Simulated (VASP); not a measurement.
# Which native defect does TiAs form most easily?, part 5 of 8

Wanted: a map of the native defects of TiAs, all in one supercell and at one level. The start is a cell from a database of measured crystal structures.

VASP 6.6.1, plane waves and PAW; the level of theory is named at each step.

So far. Step 6 (Reference Ti): The run ended after 6 ionic steps, 0.054 eV below its first step, once forces and stress met EDIFFG = -0.02. Step 6 (Reference Ti): Energy at zero smearing: -16.56426 eV.

The database entry behind the starting cell differs from later determinations by our own check (an axis about 2.0 % long against later determinations), so it need not match the best structure at ambient conditions.

### 7. Relaxing the defect, 31 atoms, defect Ti vacancy

This step: PBEsol; plane waves and PAW (As, Ti) (VASP 6.6.1).

System of this step: Ti15As16. The cell holds 31 atoms: 16 As and 15 Ti. Cell: a = 7.197 Å, b = 7.197 Å, c = 11.961 Å, α = 90.0°, β = 90.0°, γ = 120.0°. It derives from TiAs. Nearest the centre at fractional (0.333, 0.167, 0.883): As15 at 2.51 Å, As16 at 2.51 Å, As13 at 2.51 Å, As5 at 2.61 Å, As6 at 2.61 Å, As7 at 2.61 Å, Ti24 at 3.17 Å, Ti28 at 3.49 Å.

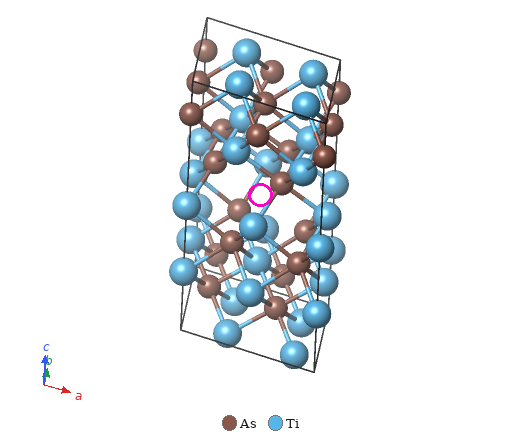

The cell of this step (arsenic brown, titanium blue). A ring marks the centre wherever it is empty. Bonds to atoms that aren't drawn are left out. Some periodic images of atoms are drawn too.

The host is treated as a metal, since its gap is under 0.3 eV or closed. The run keeps 6 symmetry operations, which cuts the number of k-points but bars distortions that break them. The atoms relax at the host's fixed cell.

INCAR

```
SYSTEM = Ti15As16
PREC = Normal
ENCUT = 300
EDIFF = 1E-05
NELM = 120
ISMEAR = 1
SIGMA = 0.2
LREAL = Auto
ALGO = Fast
GGA = PS
NBANDS = 96
LASPH = .TRUE.
LORBIT = 11
LWAVE = .FALSE.
LCHARG = .TRUE.
KPAR = 4
NCORE = 2
IBRION = 2
NSW = 50
ISIF = 2
EDIFFG = -0.03
POTIM = 0.4
MAXMIX = 40
ISYM = 2
```

POSCAR

```
Ti15As16
1.0
    7.1968045060      0.0000000000      0.0000000000
   -3.5984022530      6.2326155282      0.0000000000
    0.0000000000      0.0000000000     11.9612722151
As Ti
16 15
Direct
    0.3333333300      0.1666666700      0.2500000000
    0.3333333300      0.6666666700      0.2500000000
    0.8333333300      0.1666666700      0.2500000000
    0.8333333300      0.6666666700      0.2500000000
    0.1666666700      0.3333333300      0.7500000000
    0.1666666700      0.8333333300      0.7500000000
    0.6666666700      0.3333333300      0.7500000000
    0.6666666700      0.8333333300      0.7500000000
    0.0000000000      0.0000000000      0.5000000000
    0.0000000000      0.5000000000      0.5000000000
    0.5000000000      0.0000000000      0.5000000000
    0.5000000000      0.5000000000      0.5000000000
    0.0000000000      0.0000000000      0.0000000000
    0.0000000000      0.5000000000      0.0000000000
    0.5000000000      0.0000000000      0.0000000000
    0.5000000000      0.5000000000      0.0000000000
    0.3333333300      0.6666666700      0.8826302600
    0.8333333300      0.1666666700      0.8826302600
    0.8333333300      0.6666666700      0.8826302600
    0.1666666700      0.3333333300      0.3826302600
    0.1666666700      0.8333333300      0.3826302600
    0.6666666700      0.3333333300      0.3826302600
    0.6666666700      0.8333333300      0.3826302600
    0.3333333300      0.1666666700      0.6173697400
    0.3333333300      0.6666666700      0.6173697400
    0.8333333300      0.1666666700      0.6173697400
    0.8333333300      0.6666666700      0.6173697400
    0.1666666700      0.3333333300      0.1173697400
    0.1666666700      0.8333333300      0.1173697400
    0.6666666700      0.3333333300      0.1173697400
    0.6666666700      0.8333333300      0.1173697400
```

KPOINTS

```
Automatic mesh
0
Gamma
4 4 2
0 0 0
```

PAW data sets: As and Ti (PBE family, release 64).

The run is started by

```bash
mpirun -np 8 vasp_std
```

Log:

```text
[banner, memory and clock lines left out]
running    8 mpi-ranks, on    1 nodes
 distrk:  each k-point on    2 cores,    4 groups
 distr:  one band on    2 cores,    1 groups

 POSCAR found type information on POSCAR AsTi
 POSCAR found :  2 types and      31 ions
 [... a notice as in an earlier step ...]

 LDA part: xc-table for (Slater+PW92), standard interpolation
 POSCAR, INCAR and KPOINTS ok, starting setup
 FFT: planning ... GRIDC
 FFT: planning ... GRID_SOFT
 FFT: planning ... GRID
 WAVECAR not read
 entering main loop
       N       E                     dE             d eps       ncg     rms          rms(c)
DAV:   1     0.734317065459E+03    0.73432E+03   -0.33757E+04  1536   0.824E+02
DAV:   2    -0.105663523837E+03   -0.83998E+03   -0.80306E+03  1536   0.244E+02
DAV:   3    -0.261240233641E+03   -0.15558E+03   -0.15158E+03  2144   0.991E+01
DAV:   4    -0.268760382022E+03   -0.75201E+01   -0.74478E+01  2000   0.237E+01
DAV:   5    -0.268907509385E+03   -0.14713E+00   -0.14686E+00  1968   0.333E+00    0.589E+01
RMM:   6    -0.231335040120E+03    0.37572E+02   -0.19372E+02  1537   0.449E+01    0.730E+00
RMM:   7    -0.236421302365E+03   -0.50863E+01   -0.56801E+01  1675   0.158E+01    0.129E+01
RMM:   8    -0.235158568192E+03    0.12627E+01   -0.66563E+00  1593   0.670E+00    0.957E+00
RMM:   9    -0.235373860599E+03   -0.21529E+00   -0.21109E+00  1729   0.269E+00    0.102E+01
RMM:  10    -0.235614929001E+03   -0.24107E+00   -0.93637E-01  1730   0.216E+00    0.101E+01
RMM:  11    -0.235796572838E+03   -0.18164E+00   -0.10884E+00  1707   0.254E+00    0.110E+01
RMM:  12    -0.237555126805E+03   -0.17586E+01   -0.48163E+00  2150   0.557E+00    0.211E+01
RMM:  13    -0.237513558879E+03    0.41568E-01   -0.72907E-01  1690   0.223E+00    0.224E+01
RMM:  14    -0.237368824904E+03    0.14473E+00   -0.35256E-01  1710   0.128E+00    0.221E+01
RMM:  15    -0.237146478169E+03    0.22235E+00   -0.15876E-01  1610   0.105E+00    0.209E+01
RMM:  16    -0.236833537542E+03    0.31294E+00   -0.10169E-01  1608   0.705E-01    0.193E+01
RMM:  17    -0.236596644181E+03    0.23689E+00   -0.85201E-02  1627   0.729E-01    0.184E+01
RMM:  18    -0.236324578897E+03    0.27207E+00   -0.92848E-02  1730   0.651E-01    0.176E+01
RMM:  19    -0.236198053325E+03    0.12653E+00   -0.35666E-02  1728   0.353E-01    0.168E+01
RMM:  20    -0.236035578835E+03    0.16247E+00   -0.27749E-02  1698   0.391E-01    0.161E+01
RMM:  21    -0.235788414619E+03    0.24716E+00   -0.76909E-02  2004   0.564E-01    0.148E+01
RMM:  22    -0.235199905792E+03    0.58851E+00   -0.44958E-01  2478   0.157E+00    0.113E+01
RMM:  23    -0.234682591499E+03    0.51731E+00   -0.65208E-01  2586   0.189E+00    0.696E+00
RMM:  24    -0.234517460452E+03    0.16513E+00   -0.16897E-01  2235   0.956E-01    0.517E+00
RMM:  25    -0.234432260950E+03    0.85200E-01   -0.78456E-02  2036   0.671E-01    0.390E+00
RMM:  26    -0.234376966828E+03    0.55294E-01   -0.60638E-02  1962   0.569E-01    0.279E+00
RMM:  27    -0.234330487278E+03    0.46480E-01   -0.12424E-01  2145   0.816E-01    0.119E+00
RMM:  28    -0.234323756707E+03    0.67306E-02   -0.18166E-02  1741   0.324E-01    0.692E-01
RMM:  29    -0.234321452887E+03    0.23038E-02   -0.14405E-02  1672   0.242E-01    0.188E-01
RMM:  30    -0.234321553955E+03   -0.10107E-03   -0.25104E-03  1694   0.105E-01    0.116E-01
RMM:  31    -0.234321595607E+03   -0.41653E-04   -0.52155E-04  1728   0.530E-02    0.105E-01
RMM:  32    -0.234321587575E+03    0.80326E-05   -0.16069E-04  1502   0.247E-02    0.106E-01
RMM:  33    -0.234321616288E+03   -0.28713E-04   -0.26610E-05  1095   0.182E-02    0.113E-01
RMM:  34    -0.234322108015E+03   -0.49173E-03   -0.18735E-03  2433   0.105E-01    0.150E-01
RMM:  35    -0.234322194375E+03   -0.86360E-04   -0.68831E-05  1432   0.209E-02    0.152E-01
RMM:  36    -0.234321778782E+03    0.41559E-03   -0.53994E-04  2097   0.642E-02    0.946E-02
RMM:  37    -0.234321680524E+03    0.98258E-04   -0.12835E-04  1736   0.281E-02    0.750E-02
RMM:  38    -0.234321592388E+03    0.88136E-04   -0.22321E-04  1923   0.340E-02    0.409E-02
RMM:  39    -0.234321576877E+03    0.15511E-04   -0.24844E-05  1013   0.139E-02    0.305E-02
RMM:  40    -0.234321566742E+03    0.10136E-04   -0.32273E-05  1158   0.100E-02    0.250E-02
RMM:  41    -0.234321564612E+03    0.21299E-05   -0.93086E-06   937   0.642E-03
   1 F= -.23432156E+03 E0= -.23433851E+03  d E =-.234322E+03
 curvature:   0.00 expect dE= 0.000E+00 dE for cont linesearch  0.000E+00
 trial: gam= 0.00000 g(F)=  0.172E+00 g(S)=  0.000E+00 ort = 0.000E+00 (trialstep = 0.100E+01)
 search vector abs. value=  0.172E+00
 bond charge predicted
       N       E                     dE             d eps       ncg     rms          rms(c)
DAV:   1    -0.234436954982E+03   -0.11539E+00   -0.41227E+00  1680   0.469E+00    0.715E-01
RMM:   2    -0.234591387745E+03   -0.15443E+00   -0.10375E+00  1548   0.319E+00    0.225E+00
RMM:   3    -0.234804951986E+03   -0.21356E+00   -0.90881E-01  1622   0.168E+00    0.381E+00
RMM:   4    -0.234628480991E+03    0.17647E+00   -0.19848E-01  1536   0.177E+00    0.278E+00
RMM:   5    -0.234501278433E+03    0.12720E+00   -0.26920E-01  1595   0.123E+00    0.198E+00
RMM:   6    -0.234515237371E+03   -0.13959E-01   -0.35508E-02  1549   0.605E-01    0.218E+00
RMM:   7    -0.234504028866E+03    0.11209E-01   -0.26919E-02  1691   0.359E-01    0.190E+00
RMM:   8    -0.234507839573E+03   -0.38107E-02   -0.40400E-03  1612   0.182E-01    0.188E+00
RMM:   9    -0.234476713699E+03    0.31126E-01   -0.51617E-02  2103   0.581E-01    0.142E+00
RMM:  10    -0.234471630722E+03    0.50830E-02   -0.40894E-03  1729   0.158E-01    0.127E+00
RMM:  11    -0.234459359004E+03    0.12272E-01   -0.24819E-02  2111   0.381E-01    0.937E-01
RMM:  12    -0.234456000379E+03    0.33586E-02   -0.52500E-03  1806   0.185E-01    0.743E-01
RMM:  13    -0.234455544285E+03    0.45609E-03   -0.95768E-04  1654   0.586E-02    0.642E-01
RMM:  14    -0.234454771858E+03    0.77243E-03   -0.39602E-04  1555   0.622E-02    0.536E-01
RMM:  15    -0.234453321217E+03    0.14506E-02   -0.34692E-03  2081   0.139E-01    0.344E-01
RMM:  16    -0.234452636427E+03    0.68479E-03   -0.24314E-03  2048   0.131E-01    0.162E-01
RMM:  17    -0.234452574392E+03    0.62035E-04   -0.20290E-04  1691   0.354E-02    0.113E-01
RMM:  18    -0.234452527213E+03    0.47179E-04   -0.43229E-04  1828   0.518E-02    0.499E-02
RMM:  19    -0.234452532629E+03   -0.54164E-05   -0.87084E-05  1427   0.197E-02
   2 F= -.23445253E+03 E0= -.23447026E+03  d E =-.130968E+00
[...]
3 F= -.23450989E+03 E0= -.23452854E+03  d E =-.188325E+00
[...]
4 F= -.23454752E+03 E0= -.23456645E+03  d E =-.376291E-01
[...]
5 F= -.23457146E+03 E0= -.23459069E+03  d E =-.615714E-01
[...]
6 F= -.23458567E+03 E0= -.23460538E+03  d E =-.142086E-01
[...]
7 F= -.23458695E+03 E0= -.23460683E+03  d E =-.154857E-01
 curvature:  -1.66 expect dE=-0.431E-02 dE for cont linesearch -0.621E-06
 trial: gam= 0.19408 g(F)=  0.260E-02 g(S)=  0.000E+00 ort = 0.830E-04 (trialstep = 0.181E+01)
 search vector abs. value=  0.332E-02
 bond charge predicted
       N       E                     dE             d eps       ncg     rms          rms(c)
DAV:   1    -0.234589455566E+03   -0.25098E-02   -0.26711E-01  1584   0.123E+00    0.193E-01
RMM:   2    -0.234590139878E+03   -0.68431E-03   -0.13575E-02  1551   0.377E-01    0.410E-01
RMM:   3    -0.234590416655E+03   -0.27678E-03   -0.49672E-03  1577   0.218E-01    0.237E-01
RMM:   4    -0.234589740748E+03    0.67591E-03   -0.18747E-03  1546   0.150E-01    0.146E-01
RMM:   5    -0.234589827480E+03   -0.86732E-04   -0.24803E-03  1627   0.107E-01    0.102E-01
RMM:   6    -0.234589669596E+03    0.15788E-03   -0.57402E-04  1539   0.903E-02    0.425E-02
RMM:   7    -0.234589668800E+03    0.79552E-06   -0.19323E-04  1577   0.236E-02    0.330E-02
RMM:   8    -0.234589667783E+03    0.10178E-05   -0.36917E-05  1145   0.157E-02
   8 F= -.23458967E+03 E0= -.23460961E+03  d E =-.272145E-02
 trial-energy change:   -0.002721  1 .order   -0.002685   -0.004732   -0.000637
 step:   2.0936(harm=  2.0936)  dis= 0.00747  next Energy=  -234.589680 (dE=-0.273E-02)
 reached required accuracy - stopping structural energy minimisation
```

Wall time 3.7 min (8 MPI ranks of Intel Xeon Platinum 8259CL at 2.50GHz (Skylake/Cascade Lake), shared host); peak memory 1.8 GiB.

Parts of OUTCAR (step 7):

```text
   NELECT =     140.0000    total number of electrons

 E-fermi :   4.9644

 k-point     1 :       0.0000    0.0000    0.0000
  band No.  band energies     occupation
    ...
     66       4.5020      2.00514
     67       4.5020      2.00514
     68       4.5222      2.00762
     69       4.8826      1.63258
     70       4.8826      1.63258
     71       5.0734      0.21263
     72       5.0734      0.21263
     73       5.4390     -0.00401
     74       5.4390     -0.00401
     75       5.5354     -0.00041
    ...

  Total       -4.7053879     -4.7053879     -3.7118647      0.0000000      0.0000000      0.0000000
  in kB      -14.0513675    -14.0513675    -11.0844795      0.0000000      0.0000000      0.0000000
  external PRESSURE =     -13.0624048 kB  Pullay stress =       0.0000000 kB

 POSITION                                       TOTAL-FORCE (eV/Angst)
 -----------------------------------------------------------------------------------
      1.79920      1.03877      2.99527         0.000000      0.000000     -0.015427
      0.01340      4.16281      2.97659         0.007097      0.004097     -0.005651
      5.39760      1.02330      2.97659        -0.000000     -0.008194     -0.005651
      3.58500      4.16281      2.97659        -0.007097      0.004097     -0.005651
      0.03612      2.05668      9.00994        -0.002274      0.001313      0.013867
     -1.79920      5.23556      9.00994        -0.000000     -0.002626      0.013867
      3.56228      2.05668      9.00994         0.002274      0.001313      0.013867
      1.79920      5.19385      8.97627         0.000000      0.000000      0.009675
      3.58706      6.22607      6.00369         0.002581      0.001490      0.017426
     -1.79920      3.11631      5.96734        -0.000000      0.000000     -0.025051
      0.01135      6.22607      6.00369        -0.002581      0.001490      0.017426
      1.79920      3.12941      6.00369        -0.000000     -0.002980      0.017426
      0.09745      0.05626     11.86163        -0.005193     -0.002998      0.012270
     -1.79920      3.11631      0.00917         0.000000      0.000000     -0.013534
      3.50095      0.05626     11.86163         0.005193     -0.002998      0.012270
      1.79920      3.00378     11.86163         0.000000      0.005996      0.012270
      0.00880      4.16016     10.56915        -0.001035     -0.000597     -0.003529
      5.39760      1.02860     10.56915         0.000000      0.001195     -0.003529
      3.58960      4.16016     10.56915         0.001035     -0.000597     -0.003529
      0.00729      2.07333      4.57132         0.007131     -0.004117     -0.015261
     -1.79920      5.20226      4.57132         0.000000      0.008234     -0.015261
      3.59111      2.07333      4.57132        -0.007131     -0.004117     -0.015261
      1.79920      5.19385      4.55368         0.000000      0.000000      0.004943
      1.79920      1.03877      7.42334        -0.000000      0.000000      0.012042
[...]
-----------------------------------------------------------------------------------
    total drift:                                0.000091     -0.000051     -0.005370

  FREE ENERGIE OF THE ION-ELECTRON SYSTEM (eV)
  ---------------------------------------------------
  free  energy   TOTEN  =      -234.5896677827 eV

  energy  without entropy=     -234.6495014353  energy(sigma->0) =     -234.60961233

[... 7 parts as in an earlier step ...]

[... 11 further parts left out ...]
```

The run keeps the 6 symmetry operations of its start, so it cannot find a distortion of lower symmetry.

Relaxation path:

| step | energy less that of the first step (eV) | largest force (eV/Å) |
| --- | --- | --- |
| 1 | 0.0000 | 0.9762 |
| 2 | -0.1310 | 0.6046 |
| 3 | -0.1883 | 0.6449 |
| 4 | -0.2260 | 0.4662 |
| 5 | -0.2499 | 0.1842 |
| 6 | -0.2641 | 0.0931 |
| 7 | -0.2654 | 0.1032 |
| 8 | -0.2681 | 0.0251 |

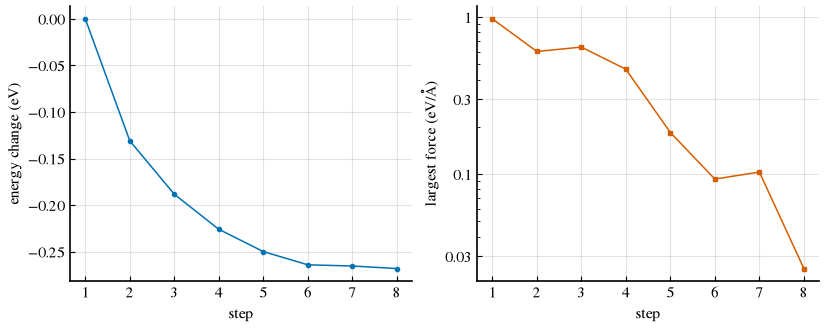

Energy and largest force along the relaxation.

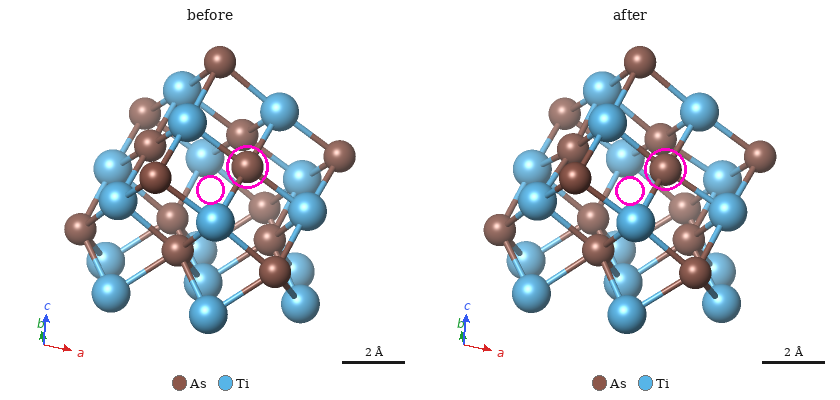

Before and after: the atoms that start within 5 Å of the centre. As15, which moves most, is ringed if it is among them. A ring with no atom in it marks the empty centre.

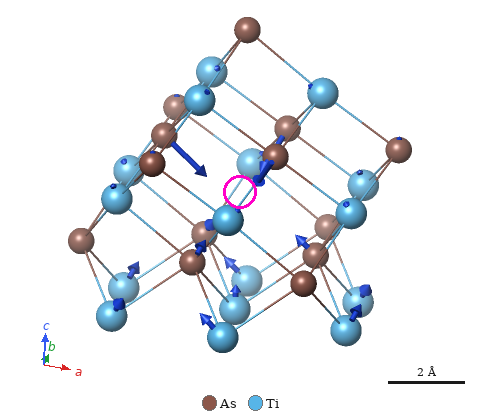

Displacements in the relaxation near the centre, exaggerated; the longest in the cell stands for 0.15 Å. A ring marks the centre wherever it is empty.

The atoms that moved most (Å):

| atom | dx | dy | dz | length |
| --- | --- | --- | --- | --- |
| As15 | -0.097 | 0.056 | -0.100 | 0.150 |
| As13 | 0.097 | 0.056 | -0.100 | 0.150 |
| As16 | 0.000 | -0.113 | -0.100 | 0.150 |
| Ti25 | -0.040 | -0.023 | 0.045 | 0.065 |
| Ti26 | 0.000 | 0.046 | 0.045 | 0.065 |
| Ti27 | 0.040 | -0.023 | 0.045 | 0.065 |
| As7 | -0.036 | -0.021 | 0.039 | 0.057 |
| As6 | 0.000 | 0.042 | 0.039 | 0.057 |

The relaxed structure:

```xyz
31
Lattice="7.1968 0.0000 0.0000 -3.5984 6.2326 0.0000 0.0000 0.0000 11.9613" Properties=species:S:1:pos:R:3 pbc="T T T"
As    1.7992    1.0388    2.9953
As    0.0134    4.1628    2.9766
As    5.3976    1.0233    2.9766
As    3.5850    4.1628    2.9766
As    0.0361    2.0567    9.0099
As   -1.7992    5.2356    9.0099
As    3.5623    2.0567    9.0099
As    1.7992    5.1938    8.9763
As   -0.0113   -0.0066    6.0037
As   -1.7992    3.1163    5.9673
As    3.6097   -0.0066    6.0037
As    1.7992    3.1294    6.0037
As    0.0975    0.0563   -0.0996
As   -1.7992    3.1163    0.0092
As    3.5009    0.0563   -0.0996
As    1.7992    3.0038   -0.0996
Ti    0.0088    4.1602   10.5692
Ti    5.3976    1.0286   10.5692
Ti    3.5896    4.1602   10.5692
Ti    0.0073    2.0733    4.5713
Ti   -1.7992    5.2023    4.5713
Ti    3.5911    2.0733    4.5713
Ti    1.7992    5.1938    4.5537
Ti    1.7992    1.0388    7.4233
Ti   -0.0402    4.1319    7.4296
Ti    5.3976    1.0852    7.4296
Ti    3.6386    4.1319    7.4296
Ti    0.0101    2.0717    1.4098
Ti   -1.7992    5.2055    1.4098
Ti    3.5883    2.0717    1.4098
Ti    1.7992    5.1938    1.3640
```

This step gave:

```yaml
electronic_steps: 111
electrons: 140
free_energy_toten: -234.5897 eV
energy_at_zero_smearing: -234.6096 eV
fermi_energy: 4.964 eV
```

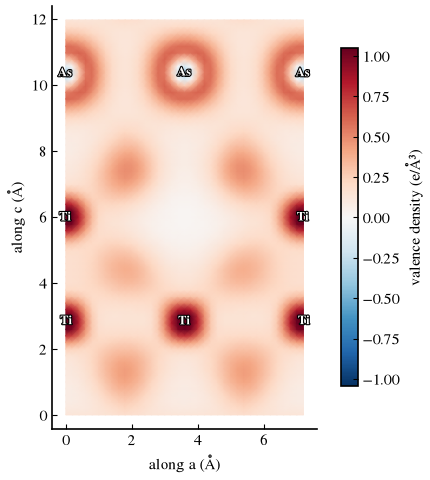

Valence density in the ac plane at fractional y = 0.167, through the centre, with atoms of As and Ti within 0.45 Å of it. It is the smooth field of the valence electrons, not physical close to the nuclei.

The run ended after 8 ionic steps, 0.268 eV below its first step, once the forces on the free atoms met EDIFFG = -0.03.

The 6 first neighbours (As) lie 2.56 Å from the site on average (2.51 to 2.61) in the perfect crystal and 2.46 Å on average after the relaxation (-4.0 %, spread from 2.36 to 2.56 Å).

### 8. This defect's formation energies, 31 atoms, defect vacancy, element Ti

This step: point defect, PBEsol; plane waves and PAW (VASP 6.6.1).

This step runs nothing: it gathers the runs above.

Numbers from this step:

```yaml
formation_energy_of_the_neutral_defect: 2.431 eV
host_formation_enthalpy: -0.9695 eV/atom
```

Formation energy:

| formation energy (eV) | largest move (Å) |
| --- | --- |
| 2.431 | 0.1503 |

E_f is E(defect cell) less E(perfect cell), corrected for the atoms exchanged with their references.

References, in eV an atom: As -5.112 (crystal R-3m) and Ti -8.282 (crystal P6_3/mmc). They were run at the supercell's cutoff and functional, without U, and count each element from its own phase.

[end of part 5 of 8]

[Lines on the potential files, build, host, timing and source positions are cut from VASP's logs without a mark.]

[Logs are printed without paths, hosts, clocks, repeated set-up lines and the standing remarks that a program may print on its own settings, such as how far it seeks lower states.]

[Hosts, paths, dates, database ids (printed as entryN), source tags and the programs' standing remarks are cut or masked in the printed files.]

[Runs that stopped without an error message from VASP are left out.]

[In band tables of VASP the shares of atoms and orbitals are scaled to a sum of 1 inside the atoms' spheres.]
